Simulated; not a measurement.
# InBiSe2S (model structure) sheet: optical absorption

Wanted: the polarisability per area and the absorbance of a InBiSe2S (model structure) sheet. The cell was made here by substitution or stacking, whether or not such a phase is known.

Program: an electronic-structure code. Level of theory: DFT, PBE, plane-wave PAW, default files, scalar-relativistic, independent-particle optical response without local fields. Results are calculated unless marked as measured.

## Step 1: The structure

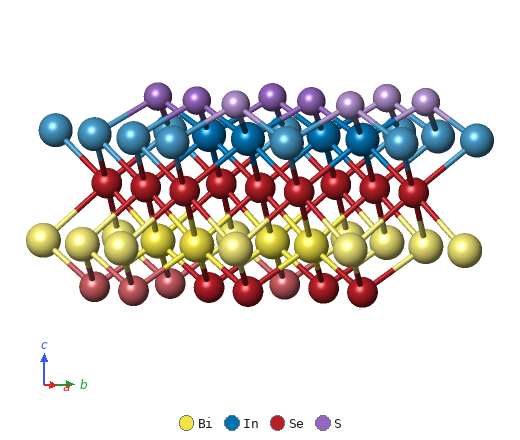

The starting structure, seen from the side, with the c axis up (bismuth yellow, indium blue, selenium red, sulfur purple). 2×2×1 cells are drawn. Some periodic images of atoms are drawn too.

The cell holds 5 atoms: 1 Bi, 1 In, 2 Se and 1 S. Cell: a = 4.035 Å, b = 4.035 Å, c = 36.934 Å, α = 90.0°, β = 90.0°, γ = 60.0°. The Se of the upper face replaced by S in a single layer of InBiSe3. Vacuum lies along c. The height across the vacuum is the one that the program set for its solve, not the one typed.

## Step 2: Relaxation

The structure was built or cut out here, so it is relaxed before any spectrum is computed.

This step: DFT, PBE, plane-wave PAW, default files, scalar-relativistic, relaxation.

input.yaml reads:

```yaml
crystal:
  lattice:
    - [4.03499268, 0.0, 0.0]
    - [2.01749635, 3.49440617, 0.0]
    - [0.0, 0.0, 22.70622217]
  atoms:
    - { symbol: Bi, position: [0.33333333, 0.33333333, 0.42395942] }
    - { symbol: In, position: [0.66666667, 0.66666667, 0.58838353] }
    - { symbol: Se, position: [0.0, 0.0, 0.51001879] }
    - { symbol: Se, position: [0.66666667, 0.66666667, 0.3553934] }
    - { symbol: S, position: [0.33333333, 0.33333333, 0.6446066] }
  periodic: [true, true, false]
kpoints:
  mp_grid: { grid: [8, 8, 1] }
scf:
  occupations: { method: fermi_dirac, width: 0.05 }
hamiltonian:
  xc: pbe
  pseudopotentials: { kind: paw }
output:
  forces: true
  stress: true
relax:
  f_tol: 0.02
  max_steps: 50
  cell: {}
```

Started as:

```sh
dft run input.yaml --threads 4 --pin off --max-ram 8192MiB --backend cpu --events-out ev --progress --plain --runs-dir out
```

Numbers of over 12 decimals in the logs are rounded to 6 here.

What it wrote:

```text
Warning: crystal.periodic: the lattice vector that does not repeat stood 0.000° off the slab's normal, 22.706 Å along it as the deck builds it. The run solves the slab on a vector along the normal, 36.934 Å long, with every atom where it was (on the deck's vector they left 16.14 Å outside them, and the widest stretch free of ions among them is 1.95 Å). A fractional position that the run reports is one of the run's ce [...]
crystal.periodic: the lattice vector that does not repeat stood 0.000° off the slab's normal, 22.706 Å along it as the deck builds it. The run solves the slab on a vector along the normal, 36.934 Å long, with every atom where it was (on the deck's vector they left 16.14 Å outside them, and the widest stretch free of ions among them is 1.95 Å). A fractional position that the run reports is one of the run's cell, which [...]
Engine: dft, aarch64-unknown-linux-gnu
Pseudopotentials: kind: paw
Pseudopotential: Bi, paw, valence charge 15, recommended cutoff 420 eV (normal), Bi.paw
Pseudopotential: In, paw, valence charge 13, recommended cutoff 420 eV (normal), In.paw
Pseudopotential: Se, paw, valence charge 16, recommended cutoff 420 eV (normal), Se.paw
Pseudopotential: S, paw, valence charge 6, recommended cutoff 420 eV (normal), S.paw
Functional definition: PBE
  parameter kappa = 0.804
  parameter beta = 0.066725
  exchange = pbe_x(kappa = kappa, mu = beta*pi^2/3)
  correlation = pbe_c(beta = beta)
Crystal: 5 atoms, lattice volume = 520.764 Å³
Basis set: ecut = 420 eV, 10215 PW (Γ), exchange–correlation on 54×54×500 points (8 copies of the dense FFT grid, shifted against one another)
Bands: 40, of which v1, the nominal top of the filled ones, is band 33 counted from 1 (32 counted from 0)
Symmetry: 6 space group operations
Space group: P3m1 (ITA 156), of the structure as read, at distance tolerance 8.0e-5 Å
k-points: 10 of 64 (time reversal used)
Non-local potential: Bi, projectors of the file, l = 0: 2, l = 1: 2, l = 2: 2, l = 3: 2
Non-local potential: In, projectors of the file, l = 0: 2, l = 1: 2, l = 2: 2, l = 3: 2
Non-local potential: Se, projectors of the file, l = 0: 2, l = 1: 2, l = 2: 3, l = 3: 1
Non-local potential: S, projectors of the file, l = 0: 2, l = 1: 2, l = 2: 2
PAW form: soft (Blöchl's): semilocal exchange-correlation on the pseudo side does not see the compensation charge
PAW one-centre angular grid: Bi, 590 points (default); XC on 64 Gauss nodes
PAW one-centre angular grid: In, 590 points (default); XC on 64 Gauss nodes
PAW one-centre angular grid: Se, 590 points (default); XC on 64 Gauss nodes
PAW one-centre angular grid: S, 110 points (default); XC on 64 Gauss nodes
Initial density: superposition of atomic densities (neutral atoms: chi_scale 0, normalization atom), corrected by the library's trained network
Initial wavefunctions: pseudopotential atomic-orbital guess
Functional: x = pbe(κ = 0.804, μ = 0.219515), c = pbe(β = 0.066725)
SCF iter   1: F=—  HF=-29836.698103 eV  |F-HF|=—  |Δ(HF+E_count)|=         —  Δρ=9.71e-4  dr2=3.25e-2  ethr=1.77e-3  ⟨swp⟩=17.9  Hψ=2697  notcnv=0  defer=2
preconditioner: auto → Resta (q_TF=auto, 1.934 Å⁻¹)  ε∞=1.7  [insulator: Δε(μ)=1.168 eV  Ē_g=11.627 eV  σ=0.050 eV  W_gap=1.00  n_scr=76 (ndim 8)  ℏωp=9.8 eV  f_vac=0.731  D(μ)=0.00/eV (n_scr^D=0)  ε∞_Penn≈1.7  vacuum switching on, ρ_ref=9.8e-3 e/Å³]
SCF iter   2: F=—  HF=-29836.715275 eV  |F-HF|=—  |Δ(HF+E_count)|=   1.72e-2  Δρ=1.60e-3  dr2=2.76e-1  ethr=4.92e-5  ⟨swp⟩=3.9  Hψ=875  notcnv=0  defer=18
SCF iter   3: F=—  HF=-29836.697504 eV  |F-HF|=—  |Δ(HF+E_count)|=   1.78e-2  Δρ=4.49e-4  dr2=1.44e-2  ethr=4.92e-5  ⟨swp⟩=3.1  Hψ=510  notcnv=0  defer=18
SCF iter   4: F=—  HF=-29836.696730 eV  |F-HF|=—  |Δ(HF+E_count)|=   7.73e-4  Δρ=2.39e-4  dr2=5.47e-4  ethr=2.18e-5  ⟨swp⟩=1.7  Hψ=489  notcnv=0  defer=18
SCF iter   5: F=—  HF=-29836.696861 eV  |F-HF|=—  |Δ(HF+E_count)|=   1.31e-4  Δρ=1.06e-4  dr2=5.30e-5  ethr=8.29e-7  ⟨swp⟩=3.7  Hψ=742  notcnv=0  defer=18
SCF iter   6: F=—  HF=-29836.696962 eV  |F-HF|=—  |Δ(HF+E_count)|=   1.01e-4  Δρ=4.41e-5  dr2=2.14e-5  ethr=8.04e-8  ⟨swp⟩=3.3  Hψ=810  notcnv=0  defer=18
SCF iter   7: F=—  HF=-29836.696963 eV  |F-HF|=—  |Δ(HF+E_count)|=   1.50e-6  Δρ=1.55e-5  dr2=1.59e-6  ethr=3.25e-8  ⟨swp⟩=3.2  Hψ=703  notcnv=0  defer=18
SCF iter   8: F=—  HF=-29836.696963 eV  |F-HF|=—  |Δ(HF+E_count)|=   1.59e-7  Δρ=5.52e-6  dr2=1.67e-7  ethr=2.41e-9  ⟨swp⟩=3.2  Hψ=862  notcnv=0  defer=18
SCF iter   9: F=-29836.696963 eV  HF=-29836.696963 eV  |F-HF|=3.81e-9  |Δ(HF+E_count)|=   1.01e-7  Δρ=1.73e-6  dr2=2.68e-8  ethr=1.52e-10  ⟨swp⟩=7.0  Hψ=1815  notcnv=0
SCF 1 converged in 9 iterations: F = -29836.696963 eV  dr2 = 2.68e-8
  greatest PAW one-centre occupation: 1.000 electrons in one spin orbital (limit 2), on the Se atom at site 3 (counted from 0), in its partial waves of l = 2
relax step   1: F+E_penalty+E_count = -29836.69696331 eV  Δ(F+E_penalty+E_count) = +0.000e0 eV  max|allowed force component| = 9.018e-1 eV/Å  Δτ_max = 0.0000 Å  P = +0.593 N/m  Ω = 520.764 Å³  fix = [c, alpha, beta]  reactions: c +0.000 N/m  (9 SCF iters, dr2 threshold 1.00e-7 eV, accepted)
Crystal: 5 atoms, lattice volume = 525.221 Å³
Basis set: ecut = 420 eV, 10287 PW (Γ), exchange–correlation on 54×54×500 points (8 copies of the dense FFT grid, shifted against one another)
Initial density: handed on by an earlier stage of this run
Initial wavefunctions: those handed on with the density
iter 1 solved again at ethr=6.43e-4 eV; its pass at ethr=3.10e-3 eV (dr2=4.24e-1 eV) is discarded
SCF iter   1: F=—  HF=-29836.743305 eV  |F-HF|=—  |Δ(HF+E_count)|=         —  Δρ=4.59e-3  dr2=4.25e-1  ethr=6.43e-4  ⟨swp⟩=1.8  Hψ=2643  notcnv=0
preconditioner: auto → Resta (q_TF=auto, 1.931 Å⁻¹)  ε∞=1.7  [insulator: Δε(μ)=1.253 eV  Ē_g=11.562 eV  σ=0.050 eV  W_gap=1.00  n_scr=76 (ndim 8)  ℏωp=9.7 eV  f_vac=0.726  D(μ)=0.00/eV (n_scr^D=0)  ε∞_Penn≈1.7  vacuum switching on, ρ_ref=9.7e-3 e/Å³]
SCF iter   2: F=—  HF=-29836.880136 eV  |F-HF|=—  |Δ(HF+E_count)|=   1.37e-1  Δρ=5.87e-3  dr2=3.27e0  ethr=6.43e-4  ⟨swp⟩=4.7  Hψ=1183  notcnv=0  defer=18  recentre
SCF iter   3: F=—  HF=-29836.706741 eV  |F-HF|=—  |Δ(HF+E_count)|=   1.73e-1  Δρ=3.44e-3  dr2=2.82e-1  ethr=6.43e-4  ⟨swp⟩=4.5  Hψ=710  notcnv=0  defer=17
SCF iter   4: F=—  HF=-29836.677977 eV  |F-HF|=—  |Δ(HF+E_count)|=   2.88e-2  Δρ=2.22e-3  dr2=2.55e-2  ethr=4.28e-4  ⟨swp⟩=2.9  Hψ=677  notcnv=0  defer=17
SCF iter   5: F=—  HF=-29836.671368 eV  |F-HF|=—  |Δ(HF+E_count)|=   6.61e-3  Δρ=6.96e-4  dr2=2.34e-3  ethr=3.86e-5  ⟨swp⟩=2.7  Hψ=633  notcnv=0  defer=17
[...]
SCF iter   4: F=—  HF=-29836.781625 eV  |F-HF|=—  |Δ(HF+E_count)|=   7.47e-3  Δρ=1.12e-3  dr2=6.03e-3  ethr=1.19e-4  ⟨swp⟩=2.5  Hψ=590  notcnv=0  defer=17
SCF iter   5: F=—  HF=-29836.780099 eV  |F-HF|=—  |Δ(HF+E_count)|=   1.53e-3  Δρ=2.40e-4  dr2=3.25e-4  ethr=9.14e-6  ⟨swp⟩=2.7  Hψ=630  notcnv=0  defer=17
SCF iter   6: F=—  HF=-29836.780088 eV  |F-HF|=—  |Δ(HF+E_count)|=   1.15e-5  Δρ=1.13e-4  dr2=4.91e-5  ethr=4.93e-7  ⟨swp⟩=3.2  Hψ=635  notcnv=0  defer=17
SCF iter   7: F=—  HF=-29836.780151 eV  |F-HF|=—  |Δ(HF+E_count)|=   6.33e-5  Δρ=3.40e-5  dr2=5.42e-6  ethr=7.45e-8  ⟨swp⟩=3.0  Hψ=797  notcnv=0  defer=17
SCF iter   8: F=—  HF=-29836.780128 eV  |F-HF|=—  |Δ(HF+E_count)|=   2.27e-5  Δρ=7.43e-6  dr2=6.11e-7  ethr=8.22e-9  ⟨swp⟩=2.9  Hψ=795  notcnv=0  defer=17
SCF iter   9: F=—  HF=-29836.780128 eV  |F-HF|=—  |Δ(HF+E_count)|=   6.25e-8  Δρ=2.12e-6  dr2=2.84e-8  ethr=9.25e-10  ⟨swp⟩=3.1  Hψ=818  notcnv=0  defer=17
SCF iter  10: F=—  HF=-29836.780128 eV  |F-HF|=—  |Δ(HF+E_count)|=   2.11e-8  Δρ=8.24e-7  dr2=3.89e-9  ethr=4.30e-11  ⟨swp⟩=3.2  Hψ=762  notcnv=0  defer=17
SCF iter  11: F=—  HF=-29836.780129 eV  |F-HF|=—  |Δ(HF+E_count)|=   4.07e-9  Δρ=1.93e-7  dr2=2.61e-10  ethr=5.90e-12  ⟨swp⟩=3.2  Hψ=723  notcnv=0  defer=17
SCF iter  12: F=—  HF=-29836.780129 eV  |F-HF|=—  |Δ(HF+E_count)|=  4.00e-10  Δρ=6.78e-8  dr2=6.63e-11  ethr=1.00e-12  ⟨swp⟩=2.9  Hψ=665  notcnv=0  defer=17
SCF iter  13: F=—  HF=-29836.780129 eV  |F-HF|=—  |Δ(HF+E_count)|=  1.53e-10  Δρ=8.87e-8  dr2=9.05e-10  ethr=1.00e-12  ⟨swp⟩=9.4  Hψ=2430  notcnv=0  recentre
SCF iter  14: F=-29836.780129 eV  HF=-29836.780129 eV  |F-HF|=9.09e-11  |Δ(HF+E_count)|=  1.27e-10  Δρ=2.90e-8  dr2=1.22e-11  ethr=1.00e-12  ⟨swp⟩=7.4  Hψ=2137  notcnv=0
SCF 3 converged in 14 iterations: F = -29836.780129 eV  dr2 = 1.22e-11
relax step   3: F+E_penalty+E_count = -29836.78012850 eV  Δ(F+E_penalty+E_count) = -8.317e-2 eV  max|allowed force component| = 4.341e-2 eV/Å  Δτ_max = 0.0952 Å  P = -0.161 N/m  Ω = 523.531 Å³  energy of the carried Pulay correction = -1.159e-4 eV  fix = [c, alpha, beta]  reactions: c -0.000 N/m  (14 SCF iters, accepted)
[...]
relax step   4: F+E_penalty+E_count = -29836.78088478 eV  Δ(F+E_penalty+E_count) = -7.563e-4 eV  max|allowed force component| = 1.140e-2 eV/Å  Δτ_max = 0.0163 Å  P = -0.068 N/m  Ω = 521.560 Å³  energy of the carried Pulay correction = -3.337e-5 eV  fix = [c, alpha, beta]  reactions: c -0.000 N/m  (7 SCF iters, dr2 threshold 1.18e-7 eV, accepted)
[...]
relax step   5: F+E_penalty+E_count = -29836.78093210 eV  Δ(F+E_penalty+E_count) = -4.732e-5 eV  max|allowed force component| = 4.791e-3 eV/Å  Δτ_max = 0.0017 Å  P = -0.012 N/m  Ω = 521.230 Å³  energy of the carried Pulay correction = -1.956e-5 eV  fix = [c, alpha, beta]  reactions: c -0.000 N/m  (7 SCF iters, dr2 threshold 4.23e-9 eV, accepted)
Initial wavefunctions: pseudopotential atomic-orbital guess (no wavefunctions were taken with the density)
iter 1 solved again at ethr=1.27e-6 eV; its pass at ethr=3.10e-3 eV (dr2=8.37e-4 eV) is discarded
SCF iter   1: F=—  HF=-29836.780927 eV  |F-HF|=—  |Δ(HF+E_count)|=         —  Δρ=2.01e-6  dr2=2.23e-8  ethr=1.27e-6  ⟨swp⟩=5.1  Hψ=3995  notcnv=0
eigensolver tolerance schedule: the retry pair's looser diagonalisation over-reported the residual by 37542.77 of it (diagonalisation noise at an unbounded share of the residual, at the tolerance the schedule requests for it); recorded, not acted on — ethr = c·dr2/N_el stays at c = 1.0e-1
preconditioner: auto → Resta (q_TF=auto, 1.933 Å⁻¹)  ε∞=1.7  [insulator: Δε(μ)=1.149 eV  Ē_g=11.652 eV  σ=0.050 eV  W_gap=1.00  n_scr=76 (ndim 8)  ℏωp=9.8 eV  f_vac=0.728  D(μ)=0.00/eV (n_scr^D=0)  ε∞_Penn≈1.7  vacuum switching on, ρ_ref=9.8e-3 e/Å³]
SCF iter   2: F=—  HF=-29836.780949 eV  |F-HF|=—  |Δ(HF+E_count)|=   2.16e-5  Δρ=1.62e-6  dr2=9.57e-8  ethr=3.38e-11  ⟨swp⟩=7.4  Hψ=1901  notcnv=0
SCF iter   3: F=—  HF=-29836.780949 eV  |F-HF|=—  |Δ(HF+E_count)|=   5.80e-9  Δρ=1.05e-6  dr2=6.03e-8  ethr=3.38e-11  ⟨swp⟩=2.6  Hψ=670  notcnv=0
SCF iter   4: F=—  HF=-29836.780949 eV  |F-HF|=—  |Δ(HF+E_count)|=   4.31e-9  Δρ=7.73e-7  dr2=3.53e-9  ethr=3.38e-11  ⟨swp⟩=1.7  Hψ=428  notcnv=0
SCF iter   5: F=—  HF=-29836.780949 eV  |F-HF|=—  |Δ(HF+E_count)|=  7.57e-10  Δρ=4.85e-7  dr2=1.81e-9  ethr=5.35e-12  ⟨swp⟩=2.8  Hψ=833  notcnv=0
SCF iter   6: F=—  HF=-29836.780949 eV  |F-HF|=—  |Δ(HF+E_count)|=  3.42e-10  Δρ=1.22e-7  dr2=1.12e-10  ethr=2.74e-12  ⟨swp⟩=2.4  Hψ=753  notcnv=0
SCF iter   7: F=—  HF=-29836.780949 eV  |F-HF|=—  |Δ(HF+E_count)|=  7.28e-12  Δρ=3.66e-8  dr2=2.13e-11  ethr=1.00e-12  ⟨swp⟩=2.2  Hψ=501  notcnv=0
SCF iter   8: F=-29836.780949 eV  HF=-29836.780949 eV  |F-HF|=8.73e-11  |Δ(HF+E_count)|=  4.73e-11  Δρ=1.26e-8  dr2=1.18e-12  ethr=1.00e-12  ⟨swp⟩=9.7  Hψ=2349  notcnv=0
SCF 6 converged in 8 iterations: F = -29836.780949 eV  dr2 = 1.18e-12
relax step   6: F+E_penalty+E_count = -29836.78094895 eV  Δ(F+E_penalty+E_count) = -1.685e-5 eV  max|allowed force component| = 4.782e-3 eV/Å  Δτ_max = 0.0000 Å  P = -0.012 N/m  Ω = 521.230 Å³  fix = [c, alpha, beta]  reactions: c -0.000 N/m  stress off target by 1.17e-2 N/m on what of the cell is left free  SCF on the basis re-selected at this cell (its energy is not comparable with the rows above)  (8 SCF iters)
basis re-selected at this cell: Δ(F+E_penalty+E_count) = -1.685e-5 eV, ΔP = +0.000 N/m vs the last step (what re-selecting the basis moved, of the pressure what is left beyond the Pulay correction that the steps carried, after the strain that the cell walked since its last selection, with what the two solves' SCF thresholds leave and, on support functions, any second-order correction that the steps lacked; it is no m [...]
SCF converged after 8 iterations
Free energy (F): -29836.780949 eV
Harris-Foulkes:  -29836.780949 eV  (|F-HF|=8.73e-11)
Internal energy: -29836.780948 eV  (E = F + TS)
E sigma→0 (E₀):  -29836.780948 eV
Entropy (-TS):   -0.000001 eV (-0.000 meV/atom)
Fermi energy:    -5.424234 eV
--- Per-component energies (eV) ---
  E_band       = -1832.571957
  E_kinetic    = 885.607311
  E_local      = -191174.437376  (includes V_loc(G=0)·N_el)
  E_nonlocal   = -232.491377
  E_hartree    = 94686.974326
  E_xc         = -670.785568
  E_vxc        = -525.417872  (∫ρ·V_xc dr)
  E_paw        = -19242.821170  (= ΣΔE_a)
  E_vpaw       = -159.779536  (= ΣTr[D̂ρ^β])
  E_aug_tail   = -0.001589  (compensation charges beyond the density's cutoff)
  E_ewald      = 85911.174496
  E_smearing   = -0.000001  (= −TS)
  E_closure    = -0.000000  (closes the sum)
  Σ components = -29836.780949   (vs F -29836.780949, Δ=0.00e0)
--- Forces (eV/Å), atoms counted from 1 ---
  atom   1  Bi     0.00000000    -0.00000000    -0.00478188
  atom   2  In     0.00000000    -0.00000000     0.00140434
  atom   3  Se    -0.00000000    -0.00000000    -0.00288111
  atom   4  Se    -0.00000000     0.00000000     0.00449015
  atom   5  S     -0.00000000     0.00000000     0.00176921
  max |Σ_I F_I| component: 7.13e-7 eV/Å
--- 2D stress c σ (N/m, compression-positive) ---
       -0.011729       0.000000       0.000000
        0.000000      -0.011729      -0.000000
        0.000000      -0.000000      -0.000000
  P = ½ c Tr σ = -0.0117 N/m
--- Relaxed structure (5 steps of the walk, 4 accepted, 1 SCFs on fresh bases) ---
  F+E_penalty+E_count = -29836.78094895 eV   max|allowed force component| = 4.782e-3 eV/Å   (the final SCF, on the basis selected at the relaxed cell)
  cell:  # Å, volume = 521.2303 Å³
    - [4.036798, -5.776086037425131e-9, 0]
    - [2.018399, 3.495970, 0]
    - [0, 0, 36.933878]
  atoms:
    - { symbol: Bi, position: [0.333333, 0.333333, 0.260065] }
    - { symbol: In, position: [0.666667, 0.666667, 0.364475] }
    - { symbol: Se, position: [1.2245307836589129e-18, 0, 0.314754] }
    - { symbol: Se, position: [0.666667, 0.666667, 0.215882] }
    - { symbol: S, position: [0.333333, 0.333333, 0.395522] }
```

Run time: 28 s. Hardware: 4 threads of Arm Neoverse V2, shared host; peak memory 0.9 GiB; 1.8 min of CPU time.

With the open boundary the program solves in a cell lengthened to 36.9 Å along the normal; volumes below are of that cell.

Relaxation path:

```tsv
step	energy less that of the first step (eV)	largest force component (eV/Å)	volume (Å³)
1	0.0000	0.9018	520.76
2	0.0257	0.7857	525.22
3	-0.0832	0.0434	523.53
4	-0.0839	0.0114	521.56
5	-0.0840	0.0048	521.23
6*	-0.0840	0.0048	521.23
```

Relaxation steps marked * repeat the geometry before them on a plane-wave basis chosen anew for their cell, so energy and pressure can jump there. Relaxation step 2 was tried and not accepted.

The run keeps the 6 symmetry operations that it works with, so distortions that break them were not tested.

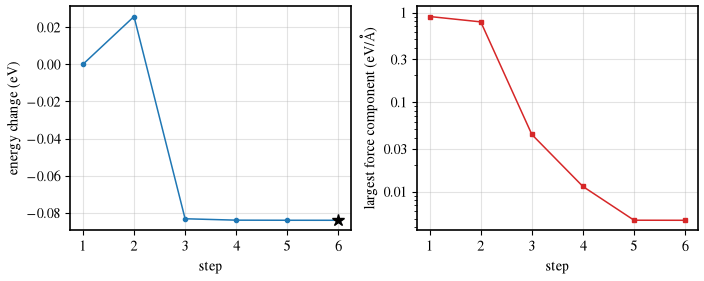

Energy and largest force along the relaxation. Stars mark steps on a basis chosen anew.

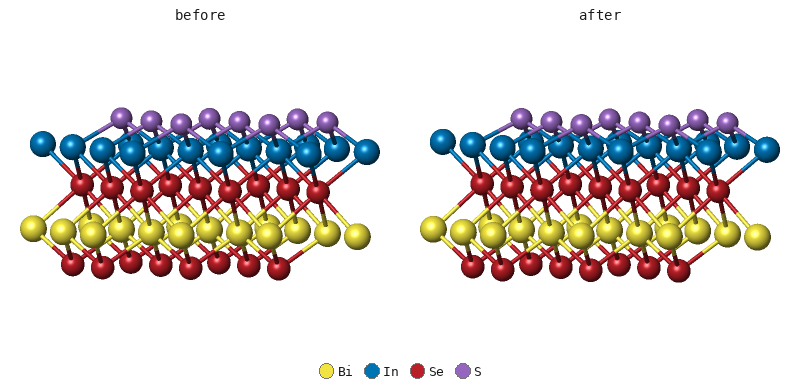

Before and after, at one scale.

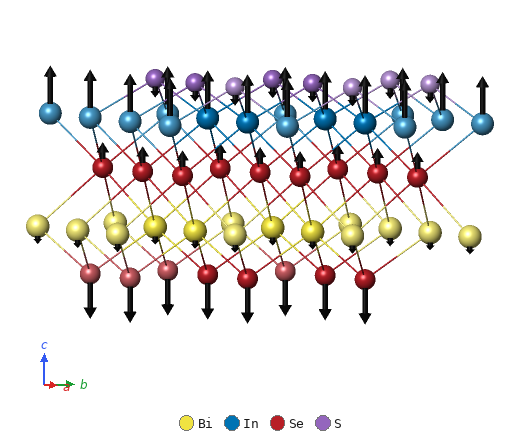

Displacements in the relaxation, exaggerated, measured against the changing cell; the longest in the cell stands for 0.10 Å. 2×2×1 cells are drawn. Some periodic images of atoms are drawn too.

```tsv
cell as run	before	after	change
a (Å)	4.035	4.037	+0.0 %
b (Å)	4.035	4.037	+0.0 %
```

The atoms that moved most (Å, along periodic axes as changes of fractional coordinates times the final cell, across vacuum about the mean position):

```tsv
atom	dx	dy	dz	length
In2	0.000	0.000	0.102	0.102
Se4	0.000	0.000	-0.096	0.096
Se3	0.000	0.000	0.045	0.045
S5	0.000	0.000	-0.028	0.028
Bi1	0.000	0.000	-0.021	0.021
```

The relaxed structure:

```xyz
5
Lattice="4.0368 0.0000 0.0000 2.0184 3.4960 0.0000 0.0000 0.0000 36.9339" Properties=species:S:1:pos:R:3
Bi    2.0184    1.1653    9.6052
In    4.0368    2.3306   13.4615
Se    0.0000    0.0000   11.6251
Se    4.0368    2.3306    7.9733
S     2.0184    1.1653   14.6082
```

The relaxation ends with a largest force component of 0.0048 eV/Å.

(Continued in part 2 of 2.)

[Logs are printed without paths, hosts, clocks, repeated set-up lines and the standing remarks that a program may print on its own settings, such as how far it seeks lower states.]

[Hosts, paths, dates, database ids (printed as entryN), source tags and the programs' standing remarks are cut or masked in the printed files.]
